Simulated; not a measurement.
# Phonons of Be₂B

Be₂B in the cubic space group Fm3̄m, a = 4.553 Å. The phonons were computed with PBEsol by linear response on a 4 × 4 × 4 mesh of wavevectors, at the computed lattice constants.

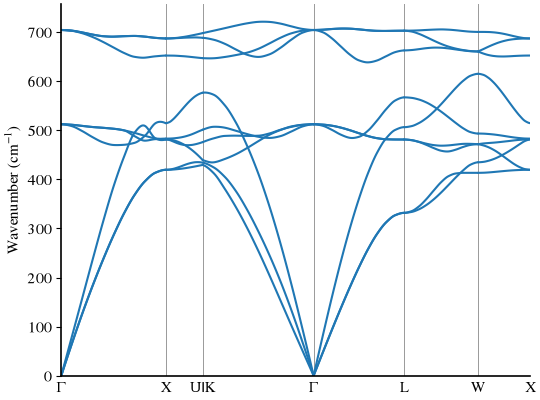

On the lines shown the spectrum ends at 721 cm⁻¹, between K and Γ, about 50 % of the way from K. Along Γ–X, for example, the two lowest branches coincide: they are the transverse acoustic pair, which reaches 419 cm⁻¹ at X. The zero-point energy comes to 97 meV per atom.

| point | frequencies (cm⁻¹) |
| --- | --- |
| Γ | 0.0 (3×), 512 (3×), 704 (3×) |
| X | 419 (2×), 481 (2×), 483, 514, 652, 687 (2×) |
| U, K | 429, 434, 439, 476, 501, 576, 647, 688, 698 |
| L | 332 (2×), 481 (2×), 506, 567, 662, 703 (2×) |
| W | 413, 435, 472 (2×), 493, 615, 660 (2×), 700 |

Run time: 3.5 min on 4 threads of Arm Neoverse N1, shared host (DFPT phonons, PBEsol, Be2B, 3 atoms, k-mesh 16×16×16, cutoff 420 eV, q-mesh 4×4×4).
